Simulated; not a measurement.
ZnO: molecular dynamics (part 1 of 5)

System: ZnO (slab, 12 atoms in the cell).
Method: DFT PBE-D3(BJ), scalar-relativistic, plane waves, PAW, PAW set soft_1, no spin polarisation.

The structure derives from an entry of the Crystallography Open Database. The input holds or restrains some coordinates. It belongs to a series of runs on one base structure; here: dynamics from the last frame of the run before. Figures and captions count atoms from 1; the log counts them from 0 in places.

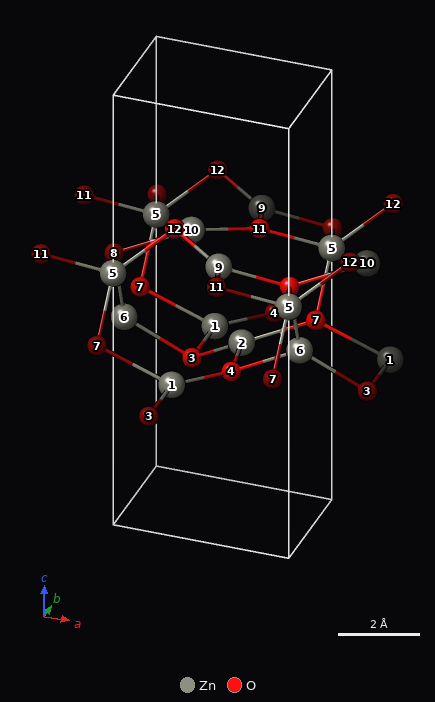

The input geometry (ball-and-stick view of the cell of the calculation, with the vacuum cut short, seen slightly off an axis; neighbours outside the cell are drawn fainter; atoms are numbered from 1 in the order of the input). Near neighbours in the crystal (not all of them lie inside the picture): Zn has 3 O at 1.81 to 2.12 Å; O has 3 Zn at 1.81 to 2.12 Å; Zn has 4 O at 1.87 to 2.15 Å; O has 4 Zn at 1.85 to 2.15 Å.

### The input
```yaml
accuracy: low
crystal:
  lattice:
    - [5.533902, 0.0, 0.0]
    - [-2.766951, 5.34692, 0.0]
    - [0.0, 0.0, 17.392641]
  atoms:
    - { symbol: Zn, position: [0.3333333, 0.0, 0.0574956] }
    - { symbol: Zn, position: [0.57212939, 0.64982244, 0.07530389] }
    - { symbol: O, position: [0.28153706, 0.67986332, 0.03604263] }
    - { symbol: O, position: [0.58939209, 0.34068146, 0.06034977] }
    - { symbol: Zn, position: [0.99404517, 0.02042413, 0.20427583] }
    - { symbol: Zn, position: [0.95062007, 0.45400107, 0.09971029] }
    - { symbol: O, position: [0.94305428, 0.85803522, 0.10865323] }
    - { symbol: O, position: [0.92081083, 0.34137615, 0.20260103] }
    - { symbol: Zn, position: [0.56841614, 0.13202476, 0.23259216] }
    - { symbol: Zn, position: [0.32010561, 0.51376887, 0.24165056] }
    - { symbol: O, position: [0.63476247, 0.81344291, 0.23311463] }
    - { symbol: O, position: [0.3017948, 0.19639486, 0.27002753] }
basis:
  ecutwfc: 420.0
kpoints:
  mp_grid: { grid: [2, 2, 1] }
hamiltonian:
  xc: pbe
  dispersion: d3bj
  pseudopotentials: { kind: paw, paw: { folder: soft_1 } }
scf:
  occupations: { method: fermi_dirac, width: 0.02 }
  lower_state_search: "off"
md:
  timestep: 1
  n_steps: 210
  ensemble: nvt_langevin
  temperature: 1050.0
  initial_velocities: maxwell_boltzmann
  seed: 410912
  friction: 0.005
  constraints: [{ sites: [0] }]
```

Hardware: 1 thread of Arm Neoverse V1, 24 GiB of memory available, shared host.

Launched with:
```bash
dft run input.yaml --threads 1 --pin off --max-ram 3072MiB --backend cpu --events-out ev --progress --plain --runs-dir out
```

### Output
```
Warning: md: disabling space-group detection — thermal motion breaks the input geometry's symmetry, so no spatial operation reduces the k-mesh or symmetrises the density; time reversal is kept, so that k and −k are solved as one point where they differ and the mesh holds both, and exact exchange and, on two spinor components, a DFT+U term hold to it where the run has them: on two components no moment then forms, and a state that bears one, which a typed moment (crystal.atoms[].spin; refused beside efield: under a hybrid functional) reaches, can lie lower, under hf by electronvolts; crystal.symmetry.detect: false (a key that needs symmetry detection or time reversal refuses this as the deck is read) with time_reversal: false beside it drops time reversal too
Engine: dft, aarch64-unknown-linux-gnu
Pseudopotentials: kind: paw
Pseudopotential: Zn, paw, valence charge 12, recommended cutoff 420 eV (normal), [file]
Pseudopotential: O, paw, valence charge 6, recommended cutoff 420 eV (normal), [file]
Functional definition: PBE
  parameter kappa = 0.804
  parameter beta = 0.06672455060314922
  exchange = pbe_x(kappa = kappa, mu = beta*pi^2/3)
  correlation = pbe_c(beta = beta)
Crystal: 12 atoms, lattice volume = 514.637 Å³
Basis set: ecut = 420 eV, 10043 PW (Γ), exchange–correlation on 80×90×240 points (8 copies of the dense FFT grid, shifted against one another)
Bands: 66, of which v1, the nominal top of the filled ones, is band 54 counted from 1 (53 counted from 0)
Symmetry: 1 space group operations
k-points: 4
Non-local potential: Zn, projectors of the file, l = 0: 2, l = 1: 2, l = 2: 3, l = 3: 1
Non-local potential: O, projectors of the file, l = 0: 2, l = 1: 2, l = 2: 1
PAW form: soft (Blöchl's): semilocal exchange-correlation on the pseudo side does not see the compensation charge
PAW one-centre angular grid: Zn, 590 points (default); XC on 64 Gauss nodes
PAW one-centre angular grid: O, 110 points (default); XC on 64 Gauss nodes
Initial density: superposition of atomic densities (neutral atoms: chi_scale 0, normalization atom)
Initial wavefunctions: pseudopotential atomic-orbital guess
Functional: x = pbe(κ = 0.804, μ = 0.2195149727645171), c = pbe(β = 0.06672455060314922)
SCF iter   1: F=—  HF=-23330.694455 eV  |F-HF|=—  |Δ(HF+E_count)|=         —  Δρ=8.71e-2  dr2=4.58e1  ethr=3.10e-3  ⟨swp⟩=8.0  Hψ=1265  notcnv=0  defer=2
preconditioner: auto → Resta (q_TF=auto, 2.103 Å⁻¹)  ε∞=3.2  [insulator: Δε(μ)=2.535 eV  Ē_g=11.517 eV  σ=0.020 eV  W_gap=1.00  n_scr=68 (ndim 8)  ℏωp=17.0 eV  f_vac=0.634  D(μ)=0.00/eV (n_scr^D=0)  ε∞_Penn≈3.2  vacuum switching on, ρ_ref=9.6e-3 e/Å³]
SCF iter   2: F=—  HF=-23319.506109 eV  |F-HF|=—  |Δ(HF+E_count)|=    1.12e1  Δρ=4.66e-2  dr2=4.93e0  ethr=3.10e-3  ⟨swp⟩=4.0  Hψ=651  notcnv=0  defer=26
SCF iter   3: F=—  HF=-23318.422991 eV  |F-HF|=—  |Δ(HF+E_count)|=    1.08e0  Δρ=1.41e-2  dr2=8.19e-1  ethr=3.10e-3  ⟨swp⟩=2.0  Hψ=538  notcnv=0  defer=26
SCF iter   4: F=—  HF=-23318.350918 eV  |F-HF|=—  |Δ(HF+E_count)|=   7.21e-2  Δρ=1.13e-2  dr2=4.14e-1  ethr=7.58e-4  ⟨swp⟩=2.8  Hψ=556  notcnv=0  defer=26
SCF iter   5: F=—  HF=-23318.233382 eV  |F-HF|=—  |Δ(HF+E_count)|=   1.18e-1  Δρ=2.05e-3  dr2=1.73e-2  ethr=3.84e-4  ⟨swp⟩=2.5  Hψ=472  notcnv=0  defer=26
SCF iter   6: F=—  HF=-23318.233101 eV  |F-HF|=—  |Δ(HF+E_count)|=   2.81e-4  Δρ=1.19e-3  dr2=6.60e-3  ethr=1.61e-5  ⟨swp⟩=2.5  Hψ=518  notcnv=0  defer=26
SCF iter   7: F=—  HF=-23318.232535 eV  |F-HF|=—  |Δ(HF+E_count)|=   5.66e-4  Δρ=4.65e-4  dr2=1.77e-3  ethr=6.11e-6  ⟨swp⟩=2.0  Hψ=460  notcnv=0  defer=26
SCF iter   8: F=—  HF=-23318.232256 eV  |F-HF|=—  |Δ(HF+E_count)|=   2.80e-4  Δρ=1.43e-4  dr2=6.62e-5  ethr=1.64e-6  ⟨swp⟩=2.0  Hψ=438  notcnv=0  defer=26
SCF iter   9: F=—  HF=-23318.232339 eV  |F-HF|=—  |Δ(HF+E_count)|=   8.39e-5  Δρ=1.72e-4  dr2=1.33e-4  ethr=6.13e-8  ⟨swp⟩=2.2  Hψ=455  notcnv=0  defer=26
SCF iter  10: F=—  HF=-23318.232314 eV  |F-HF|=—  |Δ(HF+E_count)|=   2.56e-5  Δρ=2.30e-5  dr2=2.39e-6  ethr=6.13e-8  ⟨swp⟩=2.0  Hψ=452  notcnv=0  defer=26
SCF iter  11: F=—  HF=-23318.232362 eV  |F-HF|=—  |Δ(HF+E_count)|=   4.79e-5  Δρ=2.24e-5  dr2=2.04e-6  ethr=2.22e-9  ⟨swp⟩=2.0  Hψ=453  notcnv=0  defer=26
SCF iter  12: F=—  HF=-23318.232361 eV  |F-HF|=—  |Δ(HF+E_count)|=   4.67e-7  Δρ=2.89e-6  dr2=2.65e-8  ethr=1.89e-9  ⟨swp⟩=2.0  Hψ=434  notcnv=0  defer=26
SCF iter  13: F=—  HF=-23318.232361 eV  |F-HF|=—  |Δ(HF+E_count)|=   5.25e-8  Δρ=2.38e-6  dr2=2.56e-8  ethr=1.11e-11  ⟨swp⟩=5.0  Hψ=1117  notcnv=0
SCF iter  14: F=-23318.232361 eV  HF=-23318.232361 eV  |F-HF|=7.28e-10  |Δ(HF+E_count)|=   2.86e-9  Δρ=8.04e-7  dr2=2.71e-9  ethr=1.11e-11  ⟨swp⟩=3.0  Hψ=1115  notcnv=0
SCF 1 converged in 14 iterations: F = -23318.232361 eV  dr2 = 2.71e-9
  greatest PAW one-centre occupation: 0.990 electrons in one spin orbital (limit 2), on the Zn atom at site 9 (counted from 0), in its partial waves of l = 2
md step     0: t =     0.00 fs  T =  1050.0 K  F+E_penalty+E_count = -23318.23236130 eV  E_kin = 1.492953 eV  (14 SCF iters)
Initial density: handed on by an earlier stage of this run
Initial wavefunctions: those handed on with the density
iter 1 solved again at ethr=5.69e-6 eV; its pass at ethr=3.10e-3 eV (dr2=6.14e-3 eV) is discarded
SCF iter   1: F=—  HF=-23318.200899 eV  |F-HF|=—  |Δ(HF+E_count)|=         —  Δρ=1.13e-3  dr2=6.67e-3  ethr=5.69e-6  ⟨swp⟩=3.8  Hψ=1382  notcnv=0
preconditioner: auto → Resta (q_TF=auto, 2.103 Å⁻¹)  ε∞=3.3  [insulator: Δε(μ)=1.370 eV  Ē_g=11.103 eV  σ=0.020 eV  W_gap=1.00  n_scr=68 (ndim 8)  ℏωp=17.0 eV  f_vac=0.655  D(μ)=0.00/eV (n_scr^D=0)  ε∞_Penn≈3.3  vacuum switching on, ρ_ref=8.9e-3 e/Å³]
SCF iter   2: F=—  HF=-23318.199130 eV  |F-HF|=—  |Δ(HF+E_count)|=   1.77e-3  Δρ=5.00e-4  dr2=1.57e-3  ethr=5.69e-6  ⟨swp⟩=2.0  Hψ=522  notcnv=0
SCF iter   3: F=—  HF=-23318.198796 eV  |F-HF|=—  |Δ(HF+E_count)|=   3.34e-4  Δρ=3.19e-4  dr2=4.38e-4  ethr=1.46e-6  ⟨swp⟩=2.0  Hψ=474  notcnv=0
SCF iter   4: F=—  HF=-23318.198692 eV  |F-HF|=—  |Δ(HF+E_count)|=   1.04e-4  Δρ=7.58e-5  dr2=2.54e-5  ethr=4.06e-7  ⟨swp⟩=2.0  Hψ=474  notcnv=0
SCF iter   5: F=—  HF=-23318.198722 eV  |F-HF|=—  |Δ(HF+E_count)|=   2.98e-5  Δρ=3.93e-5  dr2=6.62e-6  ethr=2.35e-8  ⟨swp⟩=2.0  Hψ=468  notcnv=0
SCF iter   6: F=—  HF=-23318.198768 eV  |F-HF|=—  |Δ(HF+E_count)|=   4.61e-5  Δρ=1.32e-5  dr2=7.21e-7  ethr=6.13e-9  ⟨swp⟩=2.0  Hψ=460  notcnv=0
SCF iter   7: F=—  HF=-23318.198768 eV  |F-HF|=—  |Δ(HF+E_count)|=   5.12e-8  Δρ=4.92e-6  dr2=1.13e-7  ethr=6.68e-10  ⟨swp⟩=2.0  Hψ=480  notcnv=0
SCF iter   8: F=—  HF=-23318.198768 eV  |F-HF|=—  |Δ(HF+E_count)|=   5.13e-8  Δρ=1.99e-6  dr2=2.07e-8  ethr=1.04e-10  ⟨swp⟩=2.2  Hψ=370  notcnv=0
SCF iter   9: F=-23318.198768 eV  HF=-23318.198768 eV  |F-HF|=4.73e-11  |Δ(HF+E_count)|=   3.10e-9  Δρ=7.72e-7  dr2=2.76e-9  ethr=1.11e-11  ⟨swp⟩=5.0  Hψ=1000  notcnv=0
SCF 2 converged in 9 iterations: F = -23318.198768 eV  dr2 = 2.76e-9
md step     1: t =     1.00 fs  T =  1019.6 K  F+E_penalty+E_count = -23318.19876819 eV  E_kin = 1.449764 eV  (9 SCF iters)
[... from here on the SCF iterations and repeated set-up lines of each step are left out, up to the last step ...]
md step     2: t =     2.00 fs  T =   977.1 K  F+E_penalty+E_count = -23318.16702119 eV  E_kin = 1.389341 eV  (9 SCF iters)
md step     3: t =     3.00 fs  T =   916.0 K  F+E_penalty+E_count = -23318.13430454 eV  E_kin = 1.302489 eV  (9 SCF iters)
md step     4: t =     4.00 fs  T =   878.4 K  F+E_penalty+E_count = -23318.10562357 eV  E_kin = 1.248925 eV  (9 SCF iters)
md step     5: t =     5.00 fs  T =   863.7 K  F+E_penalty+E_count = -23318.08472044 eV  E_kin = 1.228053 eV  (6 SCF iters)
md step     6: t =     6.00 fs  T =   870.4 K  F+E_penalty+E_count = -23318.07101746 eV  E_kin = 1.237578 eV  (6 SCF iters)
md step     7: t =     7.00 fs  T =   892.1 K  F+E_penalty+E_count = -23318.07008184 eV  E_kin = 1.268445 eV  (6 SCF iters)
md step     8: t =     8.00 fs  T =   910.2 K  F+E_penalty+E_count = -23318.08241998 eV  E_kin = 1.294145 eV  (6 SCF iters)
md step     9: t =     9.00 fs  T =   943.1 K  F+E_penalty+E_count = -23318.10569089 eV  E_kin = 1.340896 eV  (6 SCF iters)
md step    10: t =    10.00 fs  T =   938.0 K  F+E_penalty+E_count = -23318.13845087 eV  E_kin = 1.333677 eV  (8 SCF iters)
md step    11: t =    11.00 fs  T =   950.5 K  F+E_penalty+E_count = -23318.17859927 eV  E_kin = 1.351488 eV  (5 SCF iters)
md step    12: t =    12.00 fs  T =   948.6 K  F+E_penalty+E_count = -23318.22318611 eV  E_kin = 1.348805 eV  (6 SCF iters)
md step    13: t =    13.00 fs  T =   941.3 K  F+E_penalty+E_count = -23318.26670323 eV  E_kin = 1.338454 eV  (6 SCF iters)
md step    14: t =    14.00 fs  T =   966.1 K  F+E_penalty+E_count = -23318.30776479 eV  E_kin = 1.373624 eV  (5 SCF iters)
md step    15: t =    15.00 fs  T =  1007.2 K  F+E_penalty+E_count = -23318.34356602 eV  E_kin = 1.432059 eV  (6 SCF iters)
md step    16: t =    16.00 fs  T =  1057.5 K  F+E_penalty+E_count = -23318.36903377 eV  E_kin = 1.503546 eV  (5 SCF iters)
md step    17: t =    17.00 fs  T =  1069.3 K  F+E_penalty+E_count = -23318.38421826 eV  E_kin = 1.520422 eV  (6 SCF iters)
md step    18: t =    18.00 fs  T =  1073.0 K  F+E_penalty+E_count = -23318.38888314 eV  E_kin = 1.525705 eV  (6 SCF iters)
md step    19: t =    19.00 fs  T =  1072.7 K  F+E_penalty+E_count = -23318.38265697 eV  E_kin = 1.525291 eV  (6 SCF iters)
md step    20: t =    20.00 fs  T =  1024.2 K  F+E_penalty+E_count = -23318.36686725 eV  E_kin = 1.456327 eV  (9 SCF iters)
md step    21: t =    21.00 fs  T =  1062.3 K  F+E_penalty+E_count = -23318.34190049 eV  E_kin = 1.510459 eV  (6 SCF iters)
md step    22: t =    22.00 fs  T =  1058.8 K  F+E_penalty+E_count = -23318.31161288 eV  E_kin = 1.505446 eV  (6 SCF iters)
md step    23: t =    23.00 fs  T =  1008.0 K  F+E_penalty+E_count = -23318.27963131 eV  E_kin = 1.433201 eV  (6 SCF iters)
md step    24: t =    24.00 fs  T =  1023.6 K  F+E_penalty+E_count = -23318.24633507 eV  E_kin = 1.455441 eV  (6 SCF iters)
md step    25: t =    25.00 fs  T =   967.1 K  F+E_penalty+E_count = -23318.21212031 eV  E_kin = 1.375125 eV  (6 SCF iters)
md step    26: t =    26.00 fs  T =  1031.7 K  F+E_penalty+E_count = -23318.18054487 eV  E_kin = 1.466872 eV  (6 SCF iters)
md step    27: t =    27.00 fs  T =  1061.2 K  F+E_penalty+E_count = -23318.15166658 eV  E_kin = 1.508945 eV  (6 SCF iters)
md step    28: t =    28.00 fs  T =  1034.4 K  F+E_penalty+E_count = -23318.12103611 eV  E_kin = 1.470739 eV  (5 SCF iters)
md step    29: t =    29.00 fs  T =  1021.3 K  F+E_penalty+E_count = -23318.08989575 eV  E_kin = 1.452211 eV  (6 SCF iters)
md step    30: t =    30.00 fs  T =  1016.3 K  F+E_penalty+E_count = -23318.06091494 eV  E_kin = 1.445013 eV  (8 SCF iters)
md step    31: t =    31.00 fs  T =  1013.6 K  F+E_penalty+E_count = -23318.03791220 eV  E_kin = 1.441132 eV  (5 SCF iters)
md step    32: t =    32.00 fs  T =   993.9 K  F+E_penalty+E_count = -23318.02081779 eV  E_kin = 1.413239 eV  (5 SCF iters)
md step    33: t =    33.00 fs  T =  1018.2 K  F+E_penalty+E_count = -23318.00788567 eV  E_kin = 1.447776 eV  (6 SCF iters)
md step    34: t =    34.00 fs  T =  1062.7 K  F+E_penalty+E_count = -23318.00003177 eV  E_kin = 1.510964 eV  (6 SCF iters)
md step    35: t =    35.00 fs  T =  1071.9 K  F+E_penalty+E_count = -23317.99465429 eV  E_kin = 1.524124 eV  (6 SCF iters)
md step    36: t =    36.00 fs  T =  1111.2 K  F+E_penalty+E_count = -23317.99213195 eV  E_kin = 1.579976 eV  (6 SCF iters)
md step    37: t =    37.00 fs  T =  1106.9 K  F+E_penalty+E_count = -23317.98990689 eV  E_kin = 1.573843 eV  (6 SCF iters)
md step    38: t =    38.00 fs  T =  1002.5 K  F+E_penalty+E_count = -23317.98623204 eV  E_kin = 1.425364 eV  (5 SCF iters)
md step    39: t =    39.00 fs  T =  1009.1 K  F+E_penalty+E_count = -23317.98457683 eV  E_kin = 1.434810 eV  (6 SCF iters)
md step    40: t =    40.00 fs  T =   955.4 K  F+E_penalty+E_count = -23317.98198934 eV  E_kin = 1.358450 eV  (9 SCF iters)
md step    41: t =    41.00 fs  T =   937.6 K  F+E_penalty+E_count = -23317.97606650 eV  E_kin = 1.333192 eV  (6 SCF iters)
md step    42: t =    42.00 fs  T =   949.6 K  F+E_penalty+E_count = -23317.96883861 eV  E_kin = 1.350269 eV  (6 SCF iters)
md step    43: t =    43.00 fs  T =  1009.6 K  F+E_penalty+E_count = -23317.95874198 eV  E_kin = 1.435444 eV  (6 SCF iters)
md step    44: t =    44.00 fs  T =   977.4 K  F+E_penalty+E_count = -23317.93752424 eV  E_kin = 1.389761 eV  (6 SCF iters)
md step    45: t =    45.00 fs  T =   839.0 K  F+E_penalty+E_count = -23317.90676522 eV  E_kin = 1.192986 eV  (6 SCF iters)
md step    46: t =    46.00 fs  T =   842.7 K  F+E_penalty+E_count = -23317.87524926 eV  E_kin = 1.198164 eV  (6 SCF iters)
md step    47: t =    47.00 fs  T =   804.5 K  F+E_penalty+E_count = -23317.84507108 eV  E_kin = 1.143879 eV  (6 SCF iters)
md step    48: t =    48.00 fs  T =   768.3 K  F+E_penalty+E_count = -23317.82044295 eV  E_kin = 1.092358 eV  (5 SCF iters)
md step    49: t =    49.00 fs  T =   695.0 K  F+E_penalty+E_count = -23317.80407543 eV  E_kin = 0.988166 eV  (6 SCF iters)
md step    50: t =    50.00 fs  T =   699.9 K  F+E_penalty+E_count = -23317.79753262 eV  E_kin = 0.995130 eV  (8 SCF iters)
md step    51: t =    51.00 fs  T =   655.7 K  F+E_penalty+E_count = -23317.80148050 eV  E_kin = 0.932305 eV  (6 SCF iters)
md step    52: t =    52.00 fs  T =   683.7 K  F+E_penalty+E_count = -23317.82201913 eV  E_kin = 0.972086 eV  (6 SCF iters)
md step    53: t =    53.00 fs  T =   776.0 K  F+E_penalty+E_count = -23317.85950401 eV  E_kin = 1.103398 eV  (6 SCF iters)
md step    54: t =    54.00 fs  T =   851.8 K  F+E_penalty+E_count = -23317.90561109 eV  E_kin = 1.211100 eV  (6 SCF iters)
md step    55: t =    55.00 fs  T =   963.8 K  F+E_penalty+E_count = -23317.95636038 eV  E_kin = 1.370444 eV  (6 SCF iters)
md step    56: t =    56.00 fs  T =  1005.6 K  F+E_penalty+E_count = -23318.00772729 eV  E_kin = 1.429811 eV  (6 SCF iters)
md step    57: t =    57.00 fs  T =  1073.9 K  F+E_penalty+E_count = -23318.05355789 eV  E_kin = 1.526886 eV  (6 SCF iters)
md step    58: t =    58.00 fs  T =  1117.7 K  F+E_penalty+E_count = -23318.09012242 eV  E_kin = 1.589163 eV  (6 SCF iters)
md step    59: t =    59.00 fs  T =  1171.7 K  F+E_penalty+E_count = -23318.11782001 eV  E_kin = 1.666004 eV  (6 SCF iters)
md step    60: t =    60.00 fs  T =  1170.1 K  F+E_penalty+E_count = -23318.13425154 eV  E_kin = 1.663767 eV  (8 SCF iters)
md step    61: t =    61.00 fs  T =  1156.0 K  F+E_penalty+E_count = -23318.13744742 eV  E_kin = 1.643602 eV  (6 SCF iters)
md step    62: t =    62.00 fs  T =  1132.9 K  F+E_penalty+E_count = -23318.12952731 eV  E_kin = 1.610853 eV  (7 SCF iters)
md step    63: t =    63.00 fs  T =  1122.8 K  F+E_penalty+E_count = -23318.11034267 eV  E_kin = 1.596532 eV  (6 SCF iters)
md step    64: t =    64.00 fs  T =  1051.0 K  F+E_penalty+E_count = -23318.07963395 eV  E_kin = 1.494353 eV  (6 SCF iters)
md step    65: t =    65.00 fs  T =  1033.9 K  F+E_penalty+E_count = -23318.03894786 eV  E_kin = 1.470011 eV  (6 SCF iters)
md step    66: t =    66.00 fs  T =  1023.4 K  F+E_penalty+E_count = -23317.99184200 eV  E_kin = 1.455106 eV  (6 SCF iters)
md step    67: t =    67.00 fs  T =   928.4 K  F+E_penalty+E_count = -23317.94116599 eV  E_kin = 1.319991 eV  (6 SCF iters)
md step    68: t =    68.00 fs  T =   963.2 K  F+E_penalty+E_count = -23317.89253687 eV  E_kin = 1.369596 eV  (6 SCF iters)
md step    69: t =    69.00 fs  T =   960.1 K  F+E_penalty+E_count = -23317.84815199 eV  E_kin = 1.365185 eV  (6 SCF iters)
md step    70: t =    70.00 fs  T =   983.0 K  F+E_penalty+E_count = -23317.80809189 eV  E_kin = 1.397660 eV  (9 SCF iters)
md step    71: t =    71.00 fs  T =   973.8 K  F+E_penalty+E_count = -23317.77592595 eV  E_kin = 1.384582 eV  (6 SCF iters)
md step    72: t =    72.00 fs  T =   925.0 K  F+E_penalty+E_count = -23317.75023937 eV  E_kin = 1.
SCF 210 converged in 6 iterations: F = -23317.599929 eV  dr2 = 4.76e-9
md step   209: t =   209.00 fs  T =   882.5 K  F+E_penalty+E_count = -23317.59992881 eV  E_kin = 1.254755 eV  (6 SCF iters)
iter 1 solved again at ethr=3.46e-6 eV; its pass at ethr=3.10e-3 eV (dr2=3.74e-3 eV) is discarded
SCF iter   1: F=—  HF=-23317.579907 eV  |F-HF|=—  |Δ(HF+E_count)|=         —  Δρ=7.60e-4  dr2=3.54e-3  ethr=3.46e-6  ⟨swp⟩=4.2  Hψ=1436  notcnv=0
preconditioner: auto → Resta (q_TF=auto, 2.103 Å⁻¹)  ε∞=3.4  [insulator: Δε(μ)=1.131 eV  Ē_g=10.900 eV  σ=0.020 eV  W_gap=1.00  n_scr=68 (ndim 8)  ℏωp=17.0 eV  f_vac=0.632  D(μ)=0.00/eV (n_scr^D=0)  ε∞_Penn≈3.4  vacuum switching on, ρ_ref=8.6e-3 e/Å³]
SCF iter   2: F=—  HF=-23317.578978 eV  |F-HF|=—  |Δ(HF+E_count)|=   9.29e-4  Δρ=4.00e-4  dr2=9.12e-4  ethr=3.28e-6  ⟨swp⟩=2.0  Hψ=439  notcnv=0
SCF iter   3: F=—  HF=-23317.578834 eV  |F-HF|=—  |Δ(HF+E_count)|=   1.44e-4  Δρ=3.47e-4  dr2=6.03e-4  ethr=8.44e-7  ⟨swp⟩=2.0  Hψ=472  notcnv=0
SCF iter   4: F=—  HF=-23317.578733 eV  |F-HF|=—  |Δ(HF+E_count)|=   1.00e-4  Δρ=6.58e-5  dr2=1.85e-5  ethr=5.58e-7  ⟨swp⟩=2.0  Hψ=460  notcnv=0
SCF iter   5: F=—  HF=-23317.578823 eV  |F-HF|=—  |Δ(HF+E_count)|=   8.98e-5  Δρ=4.13e-5  dr2=7.48e-6  ethr=1.71e-8  ⟨swp⟩=2.0  Hψ=471  notcnv=0
SCF iter   6: F=—  HF=-23317.578871 eV  |F-HF|=—  |Δ(HF+E_count)|=   4.82e-5  Δρ=1.39e-5  dr2=8.64e-7  ethr=6.93e-9  ⟨swp⟩=2.0  Hψ=352  notcnv=0
SCF iter   7: F=—  HF=-23317.578871 eV  |F-HF|=—  |Δ(HF+E_count)|=   3.10e-8  Δρ=4.33e-6  dr2=8.61e-8  ethr=8.00e-10  ⟨swp⟩=2.0  Hψ=460  notcnv=0
SCF iter   8: F=—  HF=-23317.578871 eV  |F-HF|=—  |Δ(HF+E_count)|=   7.48e-8  Δρ=2.34e-6  dr2=2.44e-8  ethr=7.97e-11  ⟨swp⟩=2.0  Hψ=464  notcnv=0
SCF iter   9: F=-23317.578871 eV  HF=-23317.578871 eV  |F-HF|=1.01e-9  |Δ(HF+E_count)|=   4.08e-9  Δρ=7.94e-7  dr2=3.21e-9  ethr=1.11e-11  ⟨swp⟩=5.0  Hψ=953  notcnv=0
SCF 211 converged in 9 iterations: F = -23317.578871 eV  dr2 = 3.21e-9
md step   210: t =   210.00 fs  T =   882.2 K  F+E_penalty+E_count = -23317.57887138 eV  E_kin = 1.254377 eV  (9 SCF iters)
```

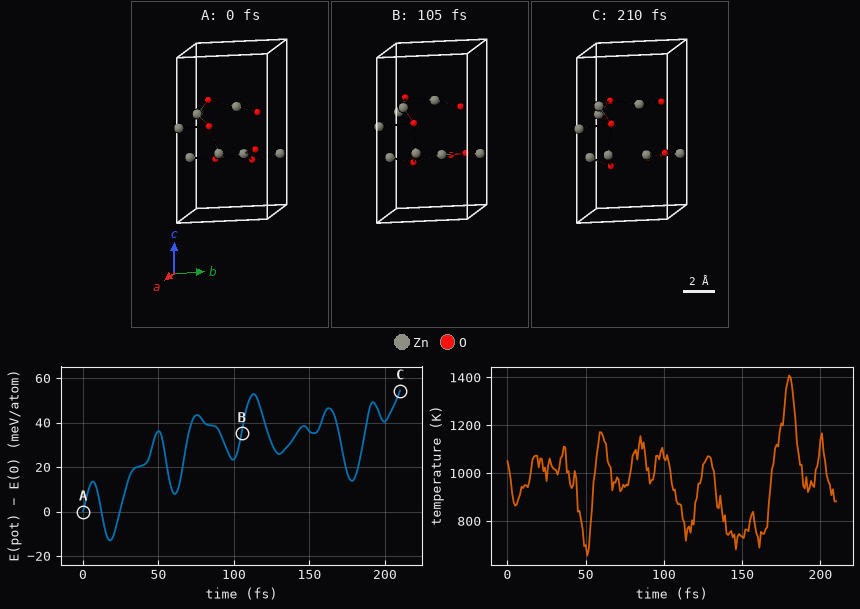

Frames of the molecular dynamics (ball-and-stick, simulation cell, with the vacuum cut short, seen slightly off an axis) above the curves, on which the letters mark them. The trajectory kept here has 211 frames over 210 fs. The temperature starts at 1050 K, ranges from 656 to 1408 K and averages 937 K over the second half. The potential energy ends 54.5 meV/atom above its first value. With the common drift removed, the root-mean-square displacement is 0.47 Å.

The PBE-D3(BJ) dynamics run behind this (12 atoms in its input) took 24 min on one thread of Arm Neoverse V1. The machine was shared, so the time is rough. The program was a development build.
